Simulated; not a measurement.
# Mending a single-point calculation on CuI$_{2}$

System: CuI$_{2}$ (P4/mmm, 3 atoms in the cell).
Method of run 1: DFT, PBEsol, plane waves, PAW.

The structure was made by swapping elements on the sites of another compound; it need not be a known phase. Text and figures count atoms from 1; the logs count them from 0 in places.

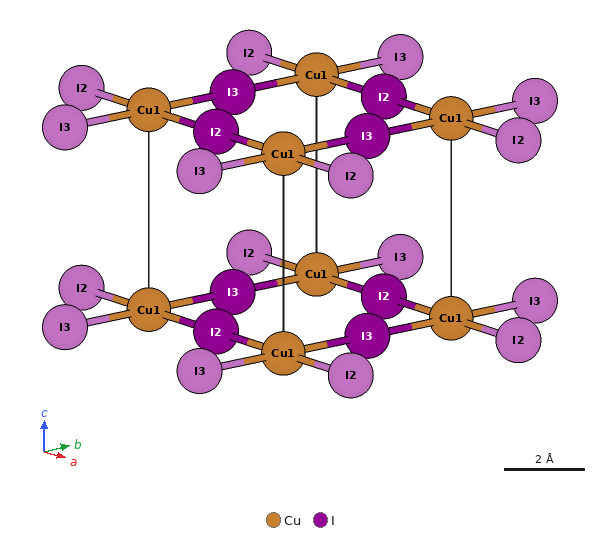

**Figure 1.** The structure as given in the input (ball-and-stick view of the cell of the calculation, seen at an oblique angle; neighbours outside the cell are drawn fainter; atoms are numbered from 1 in the order of the input).

**Input file, run 1**
```yaml
crystal:
  lattice:
    - [5.4364483316, 0.0, 0.0]
    - [0.0, 5.4364483316, 0.0]
    - [0.0, 0.0, 5.2337522492]
  atoms:
    - { symbol: Cu, position: [0.0, 0.0, 0.0] }
    - { symbol: I, position: [0.5, 0.0, 0.0] }
    - { symbol: I, position: [0.0, 0.5, 0.0] }
basis:
  ecutwfc: "400 K"
kpoints:
  mp_grid: { grid: [8, 8, 8] }
hamiltonian:
  xc: pbesol
scf:
  occupations: { method: gaussian, width: 0.1 }
  max_iter: 50
output:
  forces: true
  eigenvalues: true
  stress: true
```

Command:
```bash
dft run input.yaml --threads 1 --pin off --max-ram 2560MiB --backend cpu --events-out ev --progress --plain --runs-dir out
```

Hardware: 1 thread of Arm Neoverse N1, 16 GiB of memory available, shared host.

**Output (run 1)**
```
Error: inconsistent input (basis.ecutwfc, kpoints): the smallest per-k basis holds n_pw = 0 plane waves (k-point 1, counted from 0 among those solved) but the deck needs at least 28 band(s) per channel, and no run solves more bands than the smallest per-k basis has plane waves; raise basis.ecutwfc until the smallest per-k basis, which caps the automatic band count, holds at least 28 plane waves
```

**What should be changed in this input?**

This input holds a deliberate fault: a cutoff in the wrong unit (`basis.ecutwfc`). The program refused the input: “inconsistent input (basis.ecutwfc, kpoints): the smallest per-k basis holds n_pw = 0 plane waves (k-point 1, counted from 0 among those solved) but the deck needs at least 28 band(s) per channel, and no run solves more bands than the smallest per-k basis has plane waves …”

A run of the same system that converges differs from this input as follows (lines with − go, lines with + come):
```diff
-  ecutwfc: "400 K"
+  ecutwfc: 420
-  max_iter: 50
```

**Output, shortened to warnings, some set-up lines, iterations and results (run 2)**
```
Basis set: ecut = 420 eV, 3037 PW (Γ), exchange–correlation on 80×80×72 points (8 copies of the dense FFT grid, shifted against one another)
Symmetry: 16 space group operations
k-points: 75 of 512
Initial density: superposition of atomic densities (neutral atoms: chi_scale 0, normalization atom), corrected by the library's trained network
[...]
SCF iter   1: F=—  HF=-21452.631849 eV  |F-HF|=—  |Δ(HF+E_count)|=         —  Δρ=3.64e-3  dr2=1.46e-2  ethr=1.77e-3  ⟨swp⟩=8.1  Hψ=11408  notcnv=0
SCF iter   2: F=—  HF=-21452.634956 eV  |F-HF|=—  |Δ(HF+E_count)|=   3.11e-3  Δρ=5.28e-3  dr2=2.66e-2  ethr=2.75e-5  ⟨swp⟩=2.0  Hψ=5317  notcnv=0  defer=79
SCF iter   3: F=—  HF=-21452.630780 eV  |F-HF|=—  |Δ(HF+E_count)|=   4.18e-3  Δρ=1.13e-3  dr2=1.08e-3  ethr=2.75e-5  ⟨swp⟩=2.0  Hψ=4626  notcnv=0  defer=79
SCF iter   4: F=—  HF=-21452.630540 eV  |F-HF|=—  |Δ(HF+E_count)|=   2.41e-4  Δρ=1.20e-4  dr2=2.33e-5  ethr=2.04e-6  ⟨swp⟩=2.0  Hψ=4190  notcnv=0  defer=5
SCF iter   5: F=—  HF=-21452.630533 eV  |F-HF|=—  |Δ(HF+E_count)|=   6.72e-6  Δρ=5.55e-5  dr2=2.48e-6  ethr=4.39e-8  ⟨swp⟩=2.0  Hψ=4003  notcnv=0  defer=5
SCF iter   6: F=-21452.630533 eV  HF=-21452.630533 eV  |F-HF|=7.01e-8  |Δ(HF+E_count)|=   5.34e-8  Δρ=5.26e-6  dr2=3.57e-8  ethr=1.89e-10  ⟨swp⟩=5.7  Hψ=12592  notcnv=0
SCF 1 converged in 6 iterations: F = -21452.630533 eV  dr2 = 3.57e-8
SCF converged after 6 iterations
Free energy (F): -21452.630533 eV
Harris-Foulkes:  -21452.630533 eV  (|F-HF|=7.01e-8)
Internal energy: -21452.623820 eV  (E = F + TS)
E sigma→0 (E₀):  -21452.627177 eV
Entropy (-TS):   -0.006713 eV (-2.238 meV/atom)
Fermi energy:    1.550071 eV
--- Per-component energies (eV) ---
  E_band       = -1521.882350
  E_kinetic    = 674.267016
  E_local      = -12494.388978  (includes V_loc(G=0)·N_el)
  E_nonlocal   = 225.763876
  E_hartree    = 5869.642761
  E_xc         = -337.614404
  E_vxc        = -364.505896  (∫ρ·V_xc dr)
  E_paw        = -11109.642825  (= ΣΔE_a)
  E_vpaw       = -1302.315092  (= ΣTr[D̂ρ^β])
  E_aug_tail   = 0.000257  (compensation charges beyond the density's cutoff)
  E_ewald      = -4281.682011
  E_core_change = 1.030486  (= ΣΔE_core)
  E_smearing   = -0.006713  (= −TS)
  E_closure    = -0.000000  (closes the sum)
  Σ components = -21452.630533   (vs F -21452.630533, Δ=0.00e0)
--- Forces (eV/Å), atoms counted from 1 ---
  atom   1  Cu     0.00000000    -0.00000000    -0.00000000
  atom   2  I      0.00000000    -0.00000000    -0.00000000
  atom   3  I      0.00000000    -0.00000000     0.00000000
  max |Σ_I F_I| component: 4.00e-29 eV/Å
--- Stress (GPa, compression-positive) ---
       -4.275105      -0.000000       0.000000
       -0.000000      -4.275105       0.000000
        0.000000       0.000000      -0.038837
  P = ⅓ Tr σ = -2.8630 GPa (-28.630 kbar)
```

**The two runs side by side**

| quantity | run 1 | run 2 |
| --- | --- | --- |
| outcome | refused | converged |
| free energy per atom (eV) | – | −7150.8768 |
| gap on the mesh (eV) | – | 0.00 |
| pressure (GPa) | – | −2.86 |
| volume per atom (Å³) | – | 51.56 |
| largest force (eV/Å) | – | 0.000 |
| SCF iterations | – | 6 |
| irreducible k-points | – | 75 |
| plane waves at Γ | – | 3037 |

Notes on run 2: The cell holds an odd number of electrons but the run has no spin polarisation, so it comes out as a metal.
